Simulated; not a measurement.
# Cl₂H₃NSi: single points with varied inputs

Aim: run Cl₂H₃NSi under a spread of inputs, and see what each costs and gives.

Method: the settings change from run to run; program: unnamed code, Gaussian basis.

## (1) The molecule

The geometry comes from an earlier relaxation with PBE0-D4 in a triple-zeta def2 set; it is a stationary point, not always the lowest conformer.

SMILES `N[SiH](Cl)Cl`, 7 atoms, charge 0, spin multiplicity 1.

Atoms are counted from 1 here; the program's logs count them from 0.

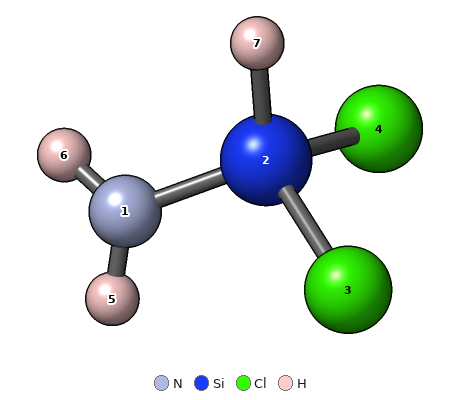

The geometry (nitrogen light blue, silicon blue, chlorine green, hydrogen pink); atoms are numbered from 1 in the order of the file.

As a file:

```
N    -0.0518    1.0996   -0.0663
Si    0.2217   -0.5695   -0.0348
Cl    0.6810   -1.0796    1.8872
Cl   -1.3830   -1.7257   -0.5952
H    -0.5910    1.5449    0.6589
H    -0.1382    1.5809   -0.9475
H     1.3226   -0.9186   -0.9478
```

## (2) RPA/STO-3G

Set apart from the defaults: unrestricted orbitals, atoms shaken by 0.15 Å, a grid of angular degree 47.

Input file in.yaml:

```yaml
crystal:
  periodic: [false, false, false]
  atoms:
    - {symbol: N, position_ang: [-0.003197, 0.901134, -0.211010]}
    - {symbol: Si, position_ang: [0.419728, -0.427114, -0.015829]}
    - {symbol: Cl, position_ang: [0.560746, -0.822106, 1.833146]}
    - {symbol: Cl, position_ang: [-1.629998, -1.532908, -0.386188]}
    - {symbol: H, position_ang: [-0.717465, 1.715373, 0.580542]}
    - {symbol: H, position_ang: [-0.001849, 1.455019, -1.328318]}
    - {symbol: H, position_ang: [1.370895, -0.831577, -1.081737]}
basis:
  gaussian: {orbitals: STO-3G, final_grid: {core_spheres: 20, valence_spheres: 16, degree: 47}}
magnetization: {spin_polarized: true, initial_magnetization: 0}
hamiltonian: {xc: {name: HF}}
correlation: {method: rpa}
```

Started as:

```
dft run in.yaml --threads 2 --pin off --events-out ev --progress --plain --max-ram 22528MiB --backend cpu
```

The log of the run:

```text
Functional definition: HF
  name "HF"
  cite "Fock, Z. Phys. 61, 126 (1930) doi:10.1007/BF01340294"
  parent pbe
  exchange = exact_x
  correlation = 0
404 factors; integrals over basis functions are off by at most 3.9e-5 eV
mean field evaluation 1: about -34015.7677 eV, gradient 1.3e1 eV
mean field evaluation 2: about -34015.8146 eV, gradient 1.3e1 eV
mean field evaluation 4: about -34017.7620 eV, gradient 8.9e-1 eV
mean field evaluation 8: about -34017.7704 eV, gradient 1.6e-2 eV
mean field -34017.77042134 eV, -1250.1300049113 hartree, gradient 3.0e-6 eV, S^2 0.000000; 0 other end points of the search recorded, 0 dependent functions left out
16 core orbitals not correlated: weight in the atoms' cores, before any rotation towards them, 0.999 or more for the frozen orbitals, at most 0.000 for the correlated occupied ones
reference -34017.77042134 eV, -1250.1300049113 hartree; 13, 13 occupied and 6, 6 virtual orbitals, 404 factors
Total energy: -34021.59124627 eV, -1250.2704176376 hartree
```

It took 0.2 s on 2 threads of AMD EPYC 7R13, shared host.

⟨S²⟩ 0.000.

## (3) PBE0-DH/pcseg-2

Set apart from the defaults: charge -1, multiplicity 2, density fitting with def2-universal-jkfit, the search for lower states set to off.

Input file in.yaml:

```yaml
crystal:
  periodic: [false, false, false]
  atoms:
    - {symbol: N, position_ang: [-0.051817, 1.099648, -0.066335]}
    - {symbol: Si, position_ang: [0.221699, -0.569511, -0.034796]}
    - {symbol: Cl, position_ang: [0.681039, -1.079587, 1.887164]}
    - {symbol: Cl, position_ang: [-1.383025, -1.725727, -0.595245]}
    - {symbol: H, position_ang: [-0.591034, 1.544920, 0.658904]}
    - {symbol: H, position_ang: [-0.138224, 1.580853, -0.947548]}
    - {symbol: H, position_ang: [1.322562, -0.918597, -0.947844]}
basis:
  gaussian: {orbitals: pcseg-2, fitting: {mean_field: def2-universal-jkfit}}
total_charge: -1
magnetization: {spin_polarized: true, initial_magnetization: 1}
hamiltonian: {xc: {name: PBE0-DH}}
scf: {lower_state_search: off}
output: {forces: true}
```

The command is unchanged.

The log of the run:

```text
Functional definition: PBE0-DH
  name "PBE0-DH"
  cite "Brémond & Adamo, J. Chem. Phys. 135, 024106 (2011) doi:10.1063/1.3604569"
  cite "Perdew, Burke & Ernzerhof, Phys. Rev. Lett. 77, 3865 (1996) doi:10.1103/PhysRevLett.77.3865"
  parameter a = 1/2
  parameter c = 1/8
  exchange = (1 - a)*pbe_x + a*exact_x
  correlation = (1 - c)*pbe_c + c*(mp2_os + mp2_ss)
these checks for a lower state are left out or cut short: starts, cluster_reference, orbital_swaps, neighbouring_geometries, increment
515 factors; integrals over basis functions are off by at most 1.2e0 eV
mean field evaluation 1: about -34444.7873 eV, gradient 2.9e1 eV
mean field evaluation 2: about -34444.7881 eV, gradient 2.9e1 eV
mean field evaluation 4: about -34448.3788 eV, gradient 2.1e0 eV
mean field evaluation 8: about -34448.4268 eV, gradient 1.3e-1 eV
mean field evaluation 16: about -34448.4282 eV, gradient 1.8e-3 eV
mean field -34448.42821658 eV, -1265.9563869759 hartree, gradient 3.7e-6 eV, S^2 0.750847; 0 other end points of the search recorded, 0 dependent functions left out
16 core orbitals not correlated: weight in the atoms' cores, before any rotation towards them, 1.000 or more for the frozen orbitals, at most 0.000 for the correlated occupied ones
reference -34448.42823820 eV, -1265.9563877705 hartree; 14, 13 occupied and 144, 145 virtual orbitals, 515 factors
second order -23.40675333 eV of doubles, -0.00000000 eV of singles
the calculation of the forces begins
Total energy: -34451.35408236 eV, -1266.0639105604 hartree
Atom 0 at    -0.051817     1.099648    -0.066335 Å, force     0.742906    -1.197945     0.447487 eV/Å
Atom 1 at     0.221699    -0.569511    -0.034796 Å, force    -0.160769     1.715890    -0.805965 eV/Å
Atom 2 at     0.681039    -1.079587     1.887164 Å, force     0.176840    -0.376187     0.408938 eV/Å
Atom 3 at    -1.383025    -1.725727    -0.595245 Å, force    -0.215454    -0.625092    -0.012698 eV/Å
Atom 4 at    -0.591034     1.544920     0.658904 Å, force    -0.457512     0.436447     0.465508 eV/Å
Atom 5 at    -0.138224     1.580853    -0.947548 Å, force    -0.049895     0.354592    -0.715290 eV/Å
Atom 6 at     1.322562    -0.918597    -0.947844 Å, force    -0.036117    -0.307706     0.212020 eV/Å
Dipole moment:     0.222357    -1.510815     0.492519 e Å
Checks for a lower state left out: starts, cluster_reference, orbital_swaps, neighbouring_geometries, increment
```

Run time: 14 s. Hardware: 2 threads of AMD EPYC 7R13, shared host; peak memory 0.56 GiB.

Largest force 1.903 eV/Å, ⟨S²⟩ 0.751.

## (4) B3LYP/aug-cc-pVTZ

Set apart from the defaults: multiplicity 3, density fitting with def2-universal-jkfit, a point charge of -1.00 e beside it, high accuracy, the search for lower states set to full.

in.yaml, as its differences from that of step 3:

```diff
@@ -11,7 +11,7 @@
 basis:
-  gaussian: {orbitals: pcseg-2, fitting: {mean_field: def2-universal-jkfit}}
-total_charge: -1
-magnetization: {spin_polarized: true, initial_magnetization: 1}
-hamiltonian: {xc: {name: PBE0-DH}}
-scf: {lower_state_search: off}
+  gaussian: {orbitals: aug-cc-pVTZ, fitting: {mean_field: def2-universal-jkfit}, point_charges: [{charge: -1.00, position_ang: [5.703, 0.961, 0.370]}]}
+magnetization: {spin_polarized: true, initial_magnetization: 2}
+hamiltonian: {xc: {name: B3LYP}}
+accuracy: high
+scf: {lower_state_search: full}
 output: {forces: true}
```

Same command.

The log of the run:

```text
Functional definition: B3LYP
  name "B3LYP"
  cite "Stephens, Devlin, Chabalowski & Frisch, J. Phys. Chem. 98, 11623 (1994) doi:10.1021/j100096a001"
  cite "Becke, Phys. Rev. A 38, 3098 (1988) doi:10.1103/PhysRevA.38.3098"
  cite "Lee, Yang & Parr, Phys. Rev. B 37, 785 (1988) doi:10.1103/PhysRevB.37.785"
  cite "Vosko, Wilk & Nusair, Can. J. Phys. 58, 1200 (1980) doi:10.1139/p80-159"
  parameter a0 = 0.2
  parameter ax = 0.72
  parameter ac = 0.81
  exchange = (1 - a0 - ax)*slater_x + ax*b88_x + a0*exact_x
  correlation = (1 - ac)*vwn_rpa_c + ac*lyp_c
515 factors; integrals over basis functions are off by at most 1.1e0 eV
mean field evaluation 1: about -34449.6930 eV, gradient 5.3e1 eV
mean field evaluation 2: about -34449.6940 eV, gradient 5.3e1 eV
mean field evaluation 4: about -34459.5456 eV, gradient 1.7e1 eV
mean field evaluation 8: about -34462.7882 eV, gradient 6.5e0 eV
mean field evaluation 16: about -34463.0776 eV, gradient 3.4e-3 eV
mean field evaluation 32: about -34463.0776 eV, gradient 7.2e-8 eV
mean field evaluation 64: about -34447.4601 eV, gradient 3.4e1 eV
mean field evaluation 96: about -34411.6988 eV, gradient 6.6e1 eV
mean field evaluation 128: about -34463.0776 eV, gradient 4.2e-5 eV
mean field evaluation 160: about -34463.0776 eV, gradient 1.3e-5 eV
mean field evaluation 192: about -34463.0776 eV, gradient 9.7e-6 eV
mean field evaluation 224: about -34463.0776 eV, gradient 2.7e-5 eV
mean field evaluation 256: about -34463.0776 eV, gradient 6.1e-5 eV
mean field evaluation 288: about -34463.0772 eV, gradient 2.0e-1 eV
mean field evaluation 320: about -34463.0758 eV, gradient 1.4e-1 eV
mean field -34463.07758307 eV, -1266.4947412649 hartree, gradient 7.2e-8 eV, S^2 2.004668; 15 other end points of the search recorded, 0 dependent functions left out
the calculation of the forces begins
reference -34463.07762106 eV, -1266.4947426609 hartree; 30, 28 occupied and 235, 237 virtual orbitals, 515 factors
Total energy: -34463.07762106 eV, -1266.4947426609 hartree
Atom 0 at    -0.051817     1.099648    -0.066335 Å, force    -0.688573     0.997929    -0.066927 eV/Å
Atom 1 at     0.221699    -0.569511    -0.034796 Å, force     1.640009    -3.598191    -0.011465 eV/Å
Atom 2 at     0.681039    -1.079587     1.887164 Å, force     0.150734     0.058671     0.172233 eV/Å
Atom 3 at    -1.383025    -1.725727    -0.595245 Å, force    -0.465713     0.083854    -0.164749 eV/Å
Atom 4 at    -0.591034     1.544920     0.658904 Å, force    -0.745166     1.202963     1.561756 eV/Å
Atom 5 at    -0.138224     1.580853    -0.947548 Å, force     0.250212     1.197708    -1.647263 eV/Å
Atom 6 at     1.322562    -0.918597    -0.947844 Å, force    -0.029339     0.093645     0.167619 eV/Å
Dipole moment:     0.796315    -0.477343     0.066320 e Å
```

It took 1.9 min on 2 threads of AMD EPYC 7R13, shared host; peak memory 1.1 GiB.

Largest force 3.954 eV/Å, dipole 4.47 D, ⟨S²⟩ 2.005.

## (5) PBEsol/ANO-RCC-VTZP

Set apart from the defaults: atoms shaken by 0.08 Å.

Input file in.yaml:

```yaml
crystal:
  periodic: [false, false, false]
  atoms:
    - {symbol: N, position_ang: [-0.041644, 1.129440, -0.055794]}
    - {symbol: Si, position_ang: [0.074417, -0.658179, -0.042243]}
    - {symbol: Cl, position_ang: [0.589215, -1.085423, 1.733259]}
    - {symbol: Cl, position_ang: [-1.201248, -1.746875, -0.477486]}
    - {symbol: H, position_ang: [-0.581004, 1.453714, 0.633743]}
    - {symbol: H, position_ang: [-0.192898, 1.553773, -1.091409]}
    - {symbol: H, position_ang: [1.332759, -0.979719, -1.021278]}
basis:
  gaussian: {orbitals: ANO-RCC-VTZP}
hamiltonian: {xc: {name: PBEsol}}
```

Launched as before.

The log of the run:

```text
Functional definition: PBEsol
  name "PBEsol"
  cite "Perdew et al., Phys. Rev. Lett. 100, 136406 (2008) doi:10.1103/PhysRevLett.100.136406"
  cite "Perdew, Burke & Ernzerhof, Phys. Rev. Lett. 77, 3865 (1996) doi:10.1103/PhysRevLett.77.3865"
  parent pbesol
  exchange = pbesol_x
  correlation = pbesol_c
1409 factors; their error is unknown
mean field evaluation 1: about -34474.9076 eV, gradient 7.4e1 eV
mean field evaluation 2: about -34412.7565 eV, gradient 1.5e2 eV
mean field evaluation 4: about -34485.5373 eV, gradient 1.2e1 eV
mean field evaluation 8: about -34485.8707 eV, gradient 7.7e-2 eV
mean field evaluation 16: about -34485.8401 eV, gradient 4.5e-5 eV
mean field -34485.84012417 eV, -1267.3312492213 hartree, gradient 4.5e-5 eV, S^2 0.000000; 0 other end points of the search recorded, 0 dependent functions left out
reference -34485.84018532 eV, -1267.3312514686 hartree; 29, 29 occupied and 145, 145 virtual orbitals, 1409 factors
Total energy: -34485.84018532 eV, -1267.3312514686 hartree
Relativity: scalar
```

It took 3.3 s on 2 threads of AMD EPYC 7R13, shared host.

(Continued in part 2 of 2.)
